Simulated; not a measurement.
**The (100) face of bcc Ta (8-atom slab): surface electronic structure**

Wanted: the bands by layer, the work function or ionisation potential, and valence spectra of the (100) face of bcc Ta (8-atom slab). Spin–orbit coupling is left out of the bands unless a step names it.

Main program and level: unnamed code; DFT, PBEsol, plane-wave PAW, scalar-relativistic; PAW set soft_1.

## Step 1: Set-up

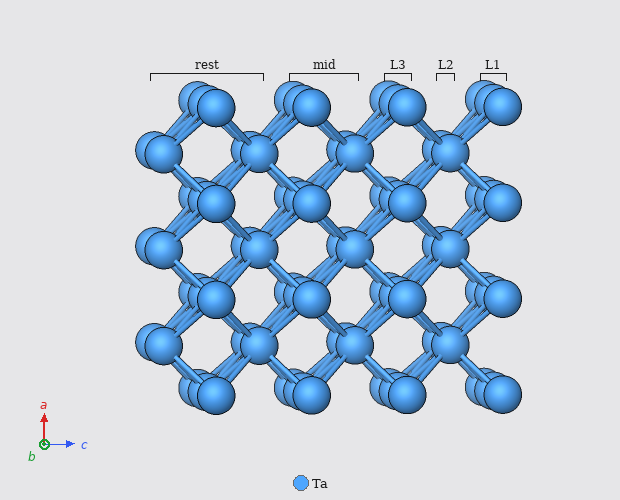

The cell as given, from the side, with the c axis across the page (tantalum blue). 3×2×1 cells are drawn. Some periodic images of atoms are drawn too.

The cell holds 8 atoms: 8 Ta. Its edges and angles: a = 3.303 Å, b = 3.303 Å, c = 24.559 Å, α = 90.0°, β = 90.0°, γ = 90.0°. It derives from Ta. How the cell was made: stoichiometric; both faces alike. Regions: L1, 1 atom (1 Ta); L2, 1 atom (1 Ta); L3, 1 atom (1 Ta); mid, 2 atoms (2 Ta); rest, 3 atoms (3 Ta). Vacuum lies along c.

Structure file:

```cif
data_structure
_symmetry_space_group_name_H-M 'P 1'
_symmetry_Int_Tables_number 1
_cell_length_a 3.3026
_cell_length_b 3.3026
_cell_length_c 24.5590
_cell_angle_alpha 90.000
_cell_angle_beta 90.000
_cell_angle_gamma 90.000
_cell_volume 267.86
loop_
_atom_site_label
_atom_site_type_symbol
_atom_site_fract_x
_atom_site_fract_y
_atom_site_fract_z
_atom_site_occupancy
Ta1 Ta 0.00000 0.00000 0.73533 1
Ta2 Ta 0.50000 0.50000 0.66809 1
Ta3 Ta 0.00000 0.00000 0.60086 1
Ta4 Ta 0.50000 0.50000 0.53362 1
Ta5 Ta 0.00000 0.00000 0.46638 1
Ta6 Ta 0.50000 0.50000 0.39914 1
Ta7 Ta 0.00000 0.00000 0.33191 1
Ta8 Ta 0.50000 0.50000 0.26467 1
```

## Step 2: Relaxing the atoms

The cut or typed positions aren't at rest, and spectra shift with geometry, so the relaxation comes first. 2 atoms are held to stand for the bulk.

input.yaml reads:

```yaml
crystal:
  lattice:
    - [3.30256, 0.0, 0.0]
    - [0.0, 3.30256, 0.0]
    - [0.0, 0.0, 24.55896]
  atoms:
    - { symbol: Ta, position: [1.0, 1.0, 0.735330812] }
    - { symbol: Ta, position: [0.5, 0.5, 0.668093437] }
    - { symbol: Ta, position: [1.0, 1.0, 0.600856062] }
    - { symbol: Ta, position: [0.5, 0.5, 0.533618687] }
    - { symbol: Ta, position: [1.0, 1.0, 0.466381313] }
    - { symbol: Ta, position: [0.5, 0.5, 0.399143938] }
    - { symbol: Ta, position: [1.0, 1.0, 0.331906563] }
    - { symbol: Ta, position: [0.5, 0.5, 0.264669188] }
kpoints:
  mp_grid: { grid: [10, 10, 1] }
scf:
  occupations: { method: fermi_dirac, width: 0.05 }
  n_extra_bands: 8
hamiltonian:
  xc: pbesol
  pseudopotentials: { kind: paw, paw: { folder: soft_1 }, xc_functional: pbe }
output:
  forces: true
  write_potential: true
  volumetric_format: []
relax:
  f_tol: 0.03
  max_steps: 45
  constraints: [{ sites: [3, 4] }]
```

Started as:

```sh
> dft run input.yaml --threads 8 --pin off --max-ram 22528MiB --backend cpu --events-out ev --progress --plain --runs-dir out
```

Numbers of over 12 decimals in the logs are rounded to 6 here.

The log of the run:

```text
scf.n_extra_bands = 8 over 52 filled bands (N_el = 104.0): the run solves 60 bands
Engine: dft, x86_64-unknown-linux-gnu
Pseudopotentials: kind: paw
Pseudopotential: Ta, paw, valence charge 13, recommended cutoff 420 eV (normal), soft_1/Ta.paw
Functional definition: PBEsol
  exchange = pbesol_x
  correlation = pbesol_c
Crystal: 8 atoms, lattice volume = 267.862 Å³
Basis set: ecut = 420 eV, 5307 PW (Γ), exchange–correlation on 48×48×360 points (8 copies of the dense FFT grid, shifted against one another)
Bands: 60, of which v1, the nominal top of the filled ones, is band 52 counted from 1 (51 counted from 0)
Symmetry: 16 space group operations
Space group: P4/nmm (ITA 129), of the structure as read, at distance tolerance 6.4e-5 Å
k-points: 21 of 100
Non-local potential: Ta, projectors of the file, l = 0: 3, l = 1: 2, l = 2: 2, l = 3: 1
PAW form: soft (Blöchl's): semilocal exchange-correlation on the pseudo side does not see the compensation charge
PAW frozen core: Ta, regenerated for the run's functional, and the local potential with it (the file was generated under x = pbe(κ = 0.804, μ = 0.219515), c = pbe(β = 0.066725))
PAW one-centre angular grid: Ta, 590 points (default); XC on 64 Gauss nodes
Initial density: superposition of atomic densities (neutral atoms: chi_scale 0, normalization atom)
Initial wavefunctions: pseudopotential atomic-orbital guess
Functional: x = pbesol(κ = 0.804, μ = 0.123457), c = pbesol(β = 0.046)
SCF iter   1: F=—  HF=-78462.696315 eV  |F-HF|=—  |Δ(HF+E_count)|=         —  Δρ=5.28e-2  dr2=1.56e2  ethr=3.10e-3  ⟨swp⟩=9.4  Hψ=5895  notcnv=0  defer=4
preconditioner: auto → LDOS  [metal: Δε(μ)=0.036 eV  Ē_g=4.138 eV  σ=0.050 eV  W_gap=0.18  n_scr=62 (ndim 8)  ℏωp=14.3 eV  f_vac=0.376  D(μ)=6.42/eV (n_scr^D=44)  β→1.0]
SCF iter   2: F=—  HF=-78464.884975 eV  |F-HF|=—  |Δ(HF+E_count)|=    2.19e0  Δρ=7.83e-2  dr2=5.62e2  ethr=3.10e-3  ⟨swp⟩=8.4  Hψ=6457  notcnv=0  defer=18  recentre
SCF iter   3: F=—  HF=-78457.436746 eV  |F-HF|=—  |Δ(HF+E_count)|=    7.45e0  Δρ=3.22e-2  dr2=6.88e1  ethr=3.10e-3  ⟨swp⟩=6.9  Hψ=4261  notcnv=0  defer=1
SCF iter   4: F=—  HF=-78455.211723 eV  |F-HF|=—  |Δ(HF+E_count)|=    2.23e0  Δρ=5.42e-3  dr2=2.93e0  ethr=3.10e-3  ⟨swp⟩=5.0  Hψ=2547  notcnv=0  defer=7
SCF iter   5: F=—  HF=-78455.108189 eV  |F-HF|=—  |Δ(HF+E_count)|=   1.04e-1  Δρ=2.50e-3  dr2=7.58e-2  ethr=2.81e-3  ⟨swp⟩=2.1  Hψ=1446  notcnv=0  defer=6
SCF iter   6: F=—  HF=-78455.106708 eV  |F-HF|=—  |Δ(HF+E_count)|=   1.48e-3  Δρ=1.69e-3  dr2=3.50e-2  ethr=7.29e-5  ⟨swp⟩=4.0  Hψ=2102  notcnv=0  defer=7
SCF iter   7: F=—  HF=-78455.101755 eV  |F-HF|=—  |Δ(HF+E_count)|=   4.95e-3  Δρ=3.63e-4  dr2=1.42e-2  ethr=3.37e-5  ⟨swp⟩=2.0  Hψ=1488  notcnv=0  defer=5
SCF iter   8: F=—  HF=-78455.101302 eV  |F-HF|=—  |Δ(HF+E_count)|=   4.52e-4  Δρ=1.48e-4  dr2=2.73e-3  ethr=1.36e-5  ⟨swp⟩=1.4  Hψ=1294  notcnv=0  defer=5
SCF iter   9: F=—  HF=-78455.101272 eV  |F-HF|=—  |Δ(HF+E_count)|=   3.03e-5  Δρ=5.01e-5  dr2=2.48e-4  ethr=2.63e-6  ⟨swp⟩=2.0  Hψ=1448  notcnv=0  defer=5
SCF iter  10: F=-78455.101304 eV  HF=-78455.101315 eV  |F-HF|=1.06e-5  |Δ(HF+E_count)|=   4.28e-5  Δρ=1.42e-5  dr2=1.17e-5  ethr=2.16e-8  ⟨swp⟩=13.1  Hψ=12237  notcnv=0
SCF 1 converged in 10 iterations: F = -78455.101304 eV  dr2 = 1.17e-5
  greatest PAW one-centre occupation: 0.999 electrons in one spin orbital (limit 2), on the Ta atom at site 6 (counted from 0), in its partial waves of l = 0
relax step   1: F+E_penalty+E_count = -78455.10130415 eV  Δ(F+E_penalty+E_count) = +0.000e0 eV  max|allowed force component| = 1.652e0 eV/Å  Δτ_max = 0.0000 Å  (10 SCF iters, dr2 threshold 2.25e-5 eV, accepted)
Initial density: handed on by an earlier stage of this run
Initial wavefunctions: those handed on with the density
SCF iter   1: F=—  HF=-78455.973765 eV  |F-HF|=—  |Δ(HF+E_count)|=         —  Δρ=1.97e-2  dr2=9.61e0  ethr=3.10e-3  ⟨swp⟩=6.4  Hψ=3170  notcnv=0  defer=3
preconditioner: auto → LDOS  [metal: Δε(μ)=0.022 eV  Ē_g=3.363 eV  σ=0.050 eV  W_gap=0.11  n_scr=62 (ndim 8)  ℏωp=14.3 eV  f_vac=0.394  D(μ)=6.49/eV (n_scr^D=44)  β→1.0]
SCF iter   2: F=—  HF=-78455.576487 eV  |F-HF|=—  |Δ(HF+E_count)|=   3.97e-1  Δρ=9.99e-3  dr2=1.27e0  ethr=3.10e-3  ⟨swp⟩=3.2  Hψ=2134  notcnv=0  defer=2
SCF iter   3: F=—  HF=-78455.473326 eV  |F-HF|=—  |Δ(HF+E_count)|=   1.03e-1  Δρ=2.15e-3  dr2=5.23e-2  ethr=1.22e-3  ⟨swp⟩=3.0  Hψ=1824  notcnv=0  defer=1
SCF iter   4: F=—  HF=-78455.464402 eV  |F-HF|=—  |Δ(HF+E_count)|=   8.92e-3  Δρ=4.76e-4  dr2=3.73e-3  ethr=5.03e-5  ⟨swp⟩=2.9  Hψ=2487  notcnv=0  defer=1
SCF iter   5: F=—  HF=-78455.464413 eV  |F-HF|=—  |Δ(HF+E_count)|=   1.09e-5  Δρ=1.19e-4  dr2=3.63e-4  ethr=3.58e-6  ⟨swp⟩=1.5  Hψ=1369  notcnv=0  defer=1
SCF iter   6: F=-78455.464399 eV  HF=-78455.464420 eV  |F-HF|=2.11e-5  |Δ(HF+E_count)|=   6.66e-6  Δρ=5.03e-5  dr2=3.10e-5  ethr=9.62e-8  ⟨swp⟩=12.5  Hψ=12577  notcnv=0
SCF 2 converged in 6 iterations: F = -78455.464399 eV  dr2 = 3.10e-5
  greatest PAW one-centre occupation: 0.999 electrons in one spin orbital (limit 2), on the Ta atom at site 5 (counted from 0), in its partial waves of l = 0
relax step   2: F+E_penalty+E_count = -78455.46439862 eV  Δ(F+E_penalty+E_count) = -3.631e-1 eV  max|allowed force component| = 8.656e-1 eV/Å  Δτ_max = 0.1949 Å  (6 SCF iters, dr2 threshold 1.00e-4 eV, accepted)
SCF iter   1: F=—  HF=-78456.047852 eV  |F-HF|=—  |Δ(HF+E_count)|=         —  Δρ=2.02e-2  dr2=1.85e1  ethr=3.10e-3  ⟨swp⟩=6.5  Hψ=3273  notcnv=0  defer=4
preconditioner: auto → LDOS  [metal: Δε(μ)=0.055 eV  Ē_g=3.554 eV  σ=0.050 eV  W_gap=0.27  n_scr=62 (ndim 8)  ℏωp=14.3 eV  f_vac=0.415  D(μ)=7.46/eV (n_scr^D=52)  β→1.0]
SCF iter   2: F=—  HF=-78455.749393 eV  |F-HF|=—  |Δ(HF+E_count)|=   2.98e-1  Δρ=1.31e-2  dr2=6.21e0  ethr=3.10e-3  ⟨swp⟩=3.2  Hψ=2057  notcnv=0  defer=7
SCF iter   3: F=—  HF=-78455.513240 eV  |F-HF|=—  |Δ(HF+E_count)|=   2.36e-1  Δρ=3.60e-3  dr2=5.12e-1  ethr=3.10e-3  ⟨swp⟩=2.5  Hψ=1990  notcnv=0  defer=7
SCF iter   4: F=—  HF=-78455.498201 eV  |F-HF|=—  |Δ(HF+E_count)|=   1.50e-2  Δρ=6.34e-4  dr2=5.13e-3  ethr=4.93e-4  ⟨swp⟩=2.2  Hψ=1743  notcnv=0  defer=6
SCF iter   5: F=—  HF=-78455.496926 eV  |F-HF|=—  |Δ(HF+E_count)|=   1.28e-3  Δρ=2.34e-4  dr2=9.72e-4  ethr=4.93e-6  ⟨swp⟩=2.3  Hψ=2213  notcnv=0  defer=6
SCF iter   6: F=—  HF=-78455.496890 eV  |F-HF|=—  |Δ(HF+E_count)|=   3.55e-5  Δρ=6.49e-5  dr2=8.76e-5  ethr=9.34e-7  ⟨swp⟩=1.9  Hψ=1576  notcnv=0  defer=6
SCF iter   7: F=-78455.496887 eV  HF=-78455.496887 eV  |F-HF|=2.21e-7  |Δ(HF+E_count)|=   3.02e-6  Δρ=2.78e-5  dr2=5.71e-6  ethr=4.50e-8  ⟨swp⟩=13.9  Hψ=12893  notcnv=0
SCF 3 converged in 7 iterations: F = -78455.496887 eV  dr2 = 5.71e-6
  Residual-converged pass: ⟨swp⟩=1.0  Hψ=1344  notcnv=0  max |occ|·‖R‖ = 7.0e-9 eV (tolerance 1.0e-8 eV)  dr2=5.71e-6  dr2_onsite=2.42e-8  max |Δocc| = 1.2e-9
relax step   3: F+E_penalty+E_count = -78455.49688713 eV  Δ(F+E_penalty+E_count) = -3.249e-2 eV  max|allowed force component| = 3.372e-1 eV/Å  Δτ_max = 0.1917 Å  (7 SCF iters, dr2 threshold 4.68e-5 eV, accepted)
[...]
relax step   4: F+E_penalty+E_count = -78455.53753791 eV  Δ(F+E_penalty+E_count) = -4.065e-2 eV  max|allowed force component| = 5.739e-2 eV/Å  Δτ_max = 0.0984 Å  (7 SCF iters, dr2 threshold 1.73e-5 eV, accepted)
SCF iter   1: F=—  HF=-78455.538218 eV  |F-HF|=—  |Δ(HF+E_count)|=         —  Δρ=5.93e-4  dr2=4.38e-3  ethr=1.76e-4  ⟨swp⟩=2.1  Hψ=1771  notcnv=0  defer=4
preconditioner: auto → LDOS  [metal: Δε(μ)=0.009 eV  Ē_g=3.336 eV  σ=0.050 eV  W_gap=0.05  n_scr=62 (ndim 8)  ℏωp=14.3 eV  f_vac=0.401  D(μ)=8.53/eV (n_scr^D=62)  β→1.0]
SCF iter   2: F=—  HF=-78455.537961 eV  |F-HF|=—  |Δ(HF+E_count)|=   2.57e-4  Δρ=3.03e-4  dr2=2.03e-3  ethr=4.21e-6  ⟨swp⟩=2.0  Hψ=1789  notcnv=0  defer=4
SCF iter   3: F=—  HF=-78455.537881 eV  |F-HF|=—  |Δ(HF+E_count)|=   8.05e-5  Δρ=6.63e-5  dr2=5.07e-5  ethr=1.95e-6  ⟨swp⟩=1.9  Hψ=1396  notcnv=0  defer=4
SCF iter   4: F=—  HF=-78455.537961 eV  |F-HF|=—  |Δ(HF+E_count)|=   8.00e-5  Δρ=2.03e-5  dr2=4.96e-6  ethr=4.87e-8  ⟨swp⟩=2.6  Hψ=2244  notcnv=0  defer=4
SCF iter   5: F=—  HF=-78455.537960 eV  |F-HF|=—  |Δ(HF+E_count)|=   2.65e-7  Δρ=5.94e-6  dr2=6.39e-7  ethr=4.77e-9  ⟨swp⟩=2.0  Hψ=1760  notcnv=0  defer=4
SCF iter   6: F=-78455.537960 eV  HF=-78455.537960 eV  |F-HF|=1.81e-8  |Δ(HF+E_count)|=   1.29e-8  Δρ=1.21e-6  dr2=1.00e-8  ethr=9.62e-11  ⟨swp⟩=11.6  Hψ=10109  notcnv=0
SCF 5 converged in 6 iterations: F = -78455.537960 eV  dr2 = 1.00e-8
relax step   5: F+E_penalty+E_count = -78455.53796049 eV  Δ(F+E_penalty+E_count) = -4.226e-4 eV  max|allowed force component| = 4.372e-3 eV/Å  Δτ_max = 0.0082 Å  (6 SCF iters, accepted)
NSCF: frozen V_eff on 21 k-points
the band table was solved once a step of the walk had ended and its energy, with any forces and stress, was formed, with the checks that follow a solve (5631 applications of the Hamiltonian). They found nothing against the state; the energy, forces and stress were not computed again (output.eigenvalues in the input reference)
WARN: The output density's exchange-correlation potential varies sharply where the density is thin. Do not read a vacuum level from v_tot or v_xc, or from such a field of the output density. On a cell that repeats whose density bears no net charge and no dipole along the vacuum's axis use v_es (v_loc + v_h of the components); under efield.dipole_correction with no amplitude use v_es + v_field, which holds any externa [...]
SCF converged after 6 iterations
Free energy (F): -78455.537960 eV
Harris-Foulkes:  -78455.537960 eV  (|F-HF|=1.81e-8)
Internal energy: -78455.469983 eV  (E = F + TS)
E sigma→0 (E₀):  -78455.503972 eV
Entropy (-TS):   -0.067978 eV (-8.497 meV/atom)
Fermi energy:    8.256793 eV
--- Per-component energies (eV) ---
  E_band       = -1918.832479
  E_kinetic    = 3147.133185
  E_local      = -87480.805136  (includes V_loc(G=0)·N_el)
  E_nonlocal   = -68.984228
  E_hartree    = 42593.437222
  E_xc         = -2547.545651
  E_vxc        = -1863.857405  (∫ρ·V_xc dr)
  E_paw        = -65450.016003  (= ΣΔE_a)
  E_vpaw       = -839.207986  (= ΣTr[D̂ρ^β])
  E_aug_tail   = 0.000798  (compensation charges beyond the density's cutoff)
  E_ewald      = 31349.600127
  E_core_change = 1.709702  (= ΣΔE_core)
  E_smearing   = -0.067978  (= −TS)
  E_closure    = -0.000000  (closes the sum)
  Σ components = -78455.537960   (vs F -78455.537960, Δ=0.00e0)
--- Forces (eV/Å), atoms counted from 1 ---
  atom   1  Ta     0.00000000    -0.00000000    -0.00437187
  atom   2  Ta     0.00000000    -0.00000000     0.00238624
  atom   3  Ta     0.00000000    -0.00000000     0.00225828
  atom   4  Ta    -0.00000000    -0.00000000    -0.45152908
  atom   5  Ta    -0.00000000    -0.00000000     0.45152908
  atom   6  Ta     0.00000000    -0.00000000    -0.00225828
  atom   7  Ta     0.00000000    -0.00000000    -0.00238624
  atom   8  Ta     0.00000000    -0.00000000     0.00437187
  max |Σ_I F_I| component: 4.34e-18 eV/Å
--- Band table (eV; the first three rows and the last of 21) ---
  k-point 0: bands = [... 48 lower, 8.7997, 8.9003, 8.9003, 8.9159, 8.9159, 9.0559, 9.0559, 9.1817, ... 4 higher]
  k-point 1: bands = [... 48 lower, 8.2515, 8.6362, 8.6477, 8.6581, 8.8516, 9.0800, 9.2408, 9.2903, ... 4 higher]
  k-point 2: bands = [... 48 lower, 7.8709, 8.0736, 8.2024, 8.5984, 8.5989, 8.8680, 9.0043, 9.6632, ... 4 higher]
  k-point 20: bands = [... 48 lower, 7.3500, 7.3500, 8.0604, 8.0604, 9.1094, 9.1094, 10.5087, 10.5087, ... 4 higher]
--- Relaxed structure (5 steps of the walk, 5 accepted, 0 SCFs on fresh bases) ---
  F+E_penalty+E_count = -78455.53796049 eV   max|allowed force component| = 4.372e-3 eV/Å
  atoms:
    - { symbol: Ta, position: [1.000000, 1.000000, 0.725698] }
    - { symbol: Ta, position: [0.500000, 0.500000, 0.667997] }
    - { symbol: Ta, position: [1.000000, 1.000000, 0.601457] }
    - { symbol: Ta, position: [0.500000, 0.500000, 0.533619] }
    - { symbol: Ta, position: [1.000000, 1.000000, 0.466381] }
    - { symbol: Ta, position: [0.500000, 0.500000, 0.398543] }
    - { symbol: Ta, position: [1.000000, 1.000000, 0.332003] }
    - { symbol: Ta, position: [0.500000, 0.500000, 0.274302] }
```

Elapsed: 13 s, on 8 threads of Intel Xeon at 2.80GHz (Skylake/Cascade Lake), shared host; peak memory 1.1 GiB; 94 s of CPU time.

Relaxation path:

| step | energy less that of the first step (eV) | largest force component (eV/Å) |
| --- | --- | --- |
| 1 | 0.0000 | 1.6522 |
| 2 | -0.3631 | 0.8656 |
| 3 | -0.3956 | 0.3372 |
| 4 | -0.4362 | 0.0574 |
| 5 | -0.4367 | 0.0044 |

The run keeps the 16 symmetry operations that it works with, so distortions that break them were not tested.

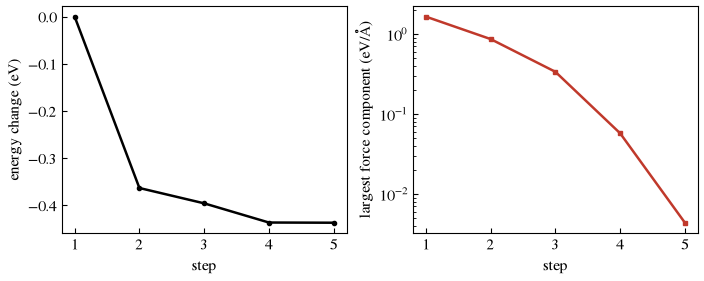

Energy and largest force along the relaxation.

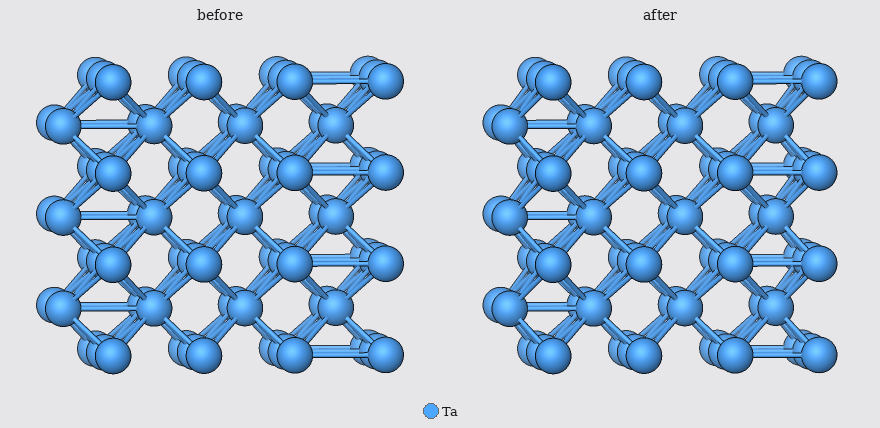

The structure before and after the relaxation, drawn at the same scale.

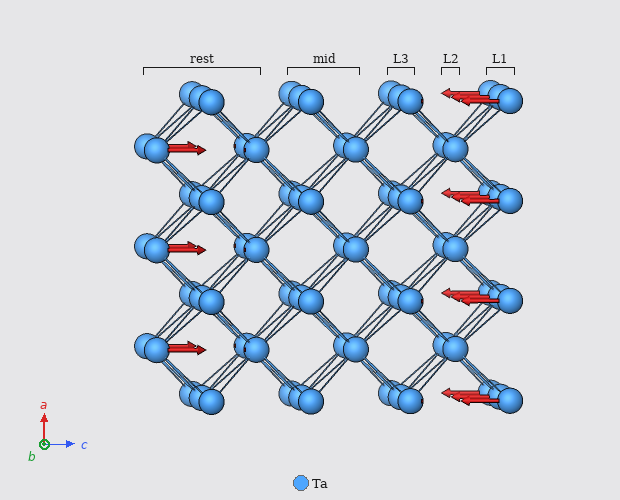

Displacements in the relaxation, exaggerated; the longest in the cell stands for 0.24 Å. 3×2×1 cells are drawn. Some periodic images of atoms are drawn too.

The atoms that moved most (Å):

| atom | dx | dy | dz | length |
| --- | --- | --- | --- | --- |
| Ta8 | 0.000 | 0.000 | 0.237 | 0.237 |
| Ta1 | 0.000 | 0.000 | -0.237 | 0.237 |
| Ta3 | 0.000 | 0.000 | 0.015 | 0.015 |
| Ta6 | 0.000 | 0.000 | -0.015 | 0.015 |

Numbers from this step:

```yaml
free_energy: -78455.5380 eV
energy_at_zero_smearing: -78455.5040 eV
smearing_term_ts: 0.06798 eV
fermi_energy: 8.257 eV
symmetry_operations: 16
work_function_upper_face: 3.866 eV
work_function_lower_face: 3.866 eV
```

The relaxation ends 55 meV an atom lower, with a largest force component of 0.0044 eV/Å on the free atoms.

[end of part 1 of 3]

[Logs are printed without paths, hosts, clocks, repeated set-up lines and the standing remarks that a program may print on its own settings, such as how far it seeks lower states.]

[Hosts, paths, dates, database ids (printed as entryN), source tags and the programs' standing remarks are cut or masked in the printed files.]

[Maps of the electrostatic potential energy from the program leave out the sawtooth potential of an applied field or a dipole correction, so their vacuum need not be flat; work functions include it.]
